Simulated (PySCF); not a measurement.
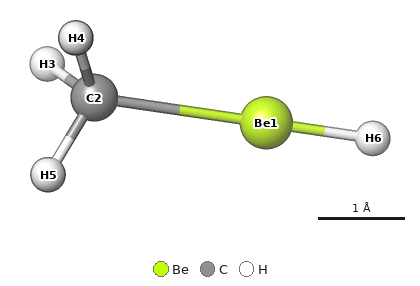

**Figure 1.** The input geometry (ball-and-stick view, seen at a tilt; atoms are numbered from 1 in the order of the input). Sticks mark near contacts. Bond lengths as drawn: Be–C 2.07 Å, Be–H 1.28 Å and C–H 1.09 Å.

**Single-point calculation, with input and output: CH4Be**

CH4Be, SMILES [H][Be][CH3], computed with B3LYP/STO-3G, RKS (PySCF 2.14.0).

A bond length was changed on purpose from its optimised value.

What the program printed:
```
PySCF version 2.14.0

[INPUT] num. atoms = 6
[INPUT] num. electrons = 14
[INPUT] charge = 0
[INPUT] spin (= nelec alpha-beta = 2S) = 0
[INPUT] symmetry False subgroup None
[INPUT] Mole.unit = bohr
[INPUT] Symbol           X                Y                Z      unit          X                Y                Z       unit  Magmom
[INPUT]  1 Be    -0.010086117640   0.007074040956  -1.506905134550 AA   -0.019060000000   0.013368000000  -2.847638000000 Bohr   0.0
[INPUT]  2 C      0.001649974544   0.000210083353   0.563949974627 AA    0.003118000000   0.000397000000   1.065711000000 Bohr   0.0
[INPUT]  3 H     -0.430450206210   0.891449812807   1.022720157634 AA   -0.813433000000   1.684596000000   1.932661000000 Bohr   0.0
[INPUT]  4 H      0.998090133529  -0.072360220998   1.005039817840 AA    1.886117000000  -0.136741000000   1.899250000000 Bohr   0.0
[INPUT]  5 H     -0.550560203659  -0.828179797938   1.012549900817 AA   -1.040408000000  -1.565033000000   1.913442000000 Bohr   0.0
[INPUT]  6 H     -0.012555787683   0.004084189714  -2.787674854848 AA   -0.023727000000   0.007718000000  -5.267942000000 Bohr   0.0

nuclear repulsion = 21.1249622115544
number of shells = 10
number of NR pGTOs = 42
number of NR cGTOs = 14
basis = sto-3g
ecp = {}

******** <class 'pyscf.dft.rks.RKS'> ********
method = RKS
initial guess = minao
damping factor = 0
level_shift factor = 0
DIIS = <class 'pyscf.scf.diis.CDIIS'>
diis_start_cycle = 1
diis_space = 8
diis_damp = 0
SCF conv_tol = 1e-10
SCF conv_tol_grad = None
SCF max_cycles = 50
direct_scf = True
direct_scf_tol = 1e-13
XC library pyscf.dft.libxc version 7.0.0
    S. Lehtola, C. Steigemann, M. J.T. Oliveira, and M. A.L. Marques.,  SoftwareX 7, 1–5 (2018)
XC functionals = b3lyp
    P. J. Stephens, F. J. Devlin, C. F. Chabalowski, and M. J. Frisch.,  J. Phys. Chem. 98, 11623 (1994)
radial grids:
    Treutler-Ahlrichs [JCP 102, 346 (1995); DOI:10.1063/1.469408] (M4) radial grids

becke partition: Becke, JCP 88, 2547 (1988); DOI:10.1063/1.454033
pruning grids: <function nwchem_prune>
grids dens level: 5
symmetrized grids: False
atomic radii adjust function: <function treutler_atomic_radii_adjust>
small_rho_cutoff = 0
Set gradient conv threshold to 1e-05
Initial guess from minao.
tot grids = 179256
init E= -54.2798163099868
  HOMO = -0.276470068187482  LUMO = 0.0180189667294816  gap/eV = 8.01345
cycle= 1 E= -54.5205609340012  delta_E= -0.241  |g|= 0.234  |ddm|= 2.71
  HOMO = -0.191822139840186  LUMO = 0.0384453585699813  gap/eV = 6.26590
cycle= 2 E= -54.5165550333058  delta_E= 0.00401  |g|= 0.259  |ddm|=  0.7
  HOMO = -0.229669789598048  LUMO = 0.0509345686309494  gap/eV = 7.63563
cycle= 3 E= -54.5402903638397  delta_E= -0.0237  |g|= 0.0102  |ddm|= 0.378
  HOMO = -0.227274779525837  LUMO = 0.0526519469360258  gap/eV = 7.61719
cycle= 4 E= -54.5403347408954  delta_E= -4.44e-05  |g|= 0.00183  |ddm|= 0.0208
  HOMO = -0.227658137535162  LUMO = 0.0522800397999797  gap/eV = 7.61751
cycle= 5 E= -54.5403363079772  delta_E= -1.57e-06  |g|= 5.87e-05  |ddm|= 0.00379
  HOMO = -0.227630899834197  LUMO = 0.0523340432888761  gap/eV = 7.61823
cycle= 6 E= -54.540336310545  delta_E= -2.57e-09  |g|= 1.4e-05  |ddm|= 0.00018
  HOMO = -0.227628433032946  LUMO = 0.0523297273722641  gap/eV = 7.61805
cycle= 7 E= -54.5403363106445  delta_E= -9.94e-11  |g|= 2.36e-07  |ddm|= 2.83e-05
  HOMO = -0.227628470288734  LUMO = 0.0523298332991989  gap/eV = 7.61805
```

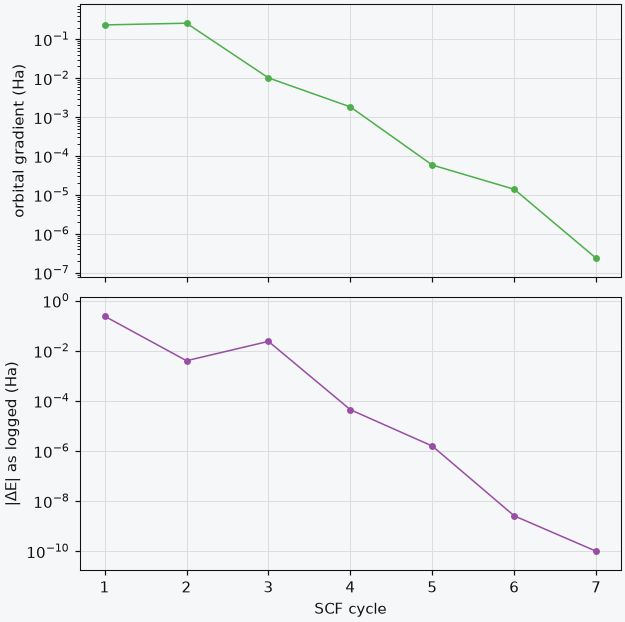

**Figure 2.** Convergence of the self-consistent field: orbital gradient and size of the energy change against the SCF cycle. The residual falls almost steadily, with no more than small rises.

```
Extra cycle  E= -54.5403363106446  delta_E= -8.53e-14  |g|= 1.96e-07  |ddm|= 7.15e-07
converged SCF energy = -54.5403363106446
Final energy -54.540336310644555
```

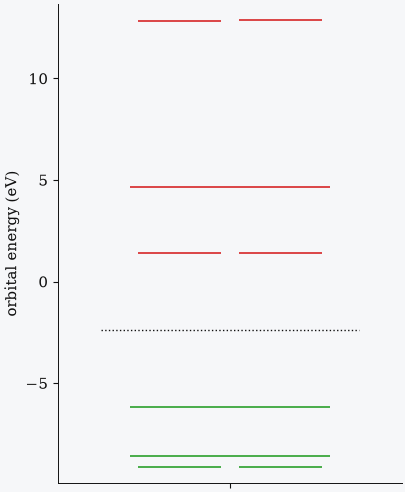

**Figure 3.** Orbital energies near the frontier; the dotted line parts filled from empty levels, and levels within 0.02 eV of each other stand side by side. Highest filled −6.19 eV, lowest empty 1.42 eV, 7.61 eV apart.

The run was set up as follows.

Input file (calc.py):
```python
from pyscf import gto, dft

molecule = gto.Mole()
molecule.atom = '''
Be    -0.019060     0.013368    -2.847638
C      0.003118     0.000397     1.065711
H     -0.813433     1.684596     1.932661
H      1.886117    -0.136741     1.899250
H     -1.040408    -1.565033     1.913442
H     -0.023727     0.007718    -5.267942
'''
molecule.basis = 'sto-3g'
molecule.verbose = 4
molecule.max_memory = 1860
molecule.unit = 'bohr'
molecule.build()

mf = dft.RKS(molecule, xc='b3lyp')
mf.conv_tol = 1e-10
mf.grids.level = 5
mf.kernel()
if not mf.converged:
    mf = mf.newton().run(mf.mo_coeff, mf.mo_occ)

e_final = mf.e_tot
print('Final energy', e_final)
```

Command:
```bash
OMP_NUM_THREADS=1 python calc.py
```

Results in brief:

- outcome: converged
- total energy: −54.540336 hartree
- basis functions: 14
- HOMO: −6.19 eV
- LUMO: 1.42 eV
- dipole moment: 0.21 D
- hardware: 1 thread of Arm Neoverse V1, 24 GiB of memory available, shared host
- wall time: 2.2 s
- peak memory: 0.17 GiB
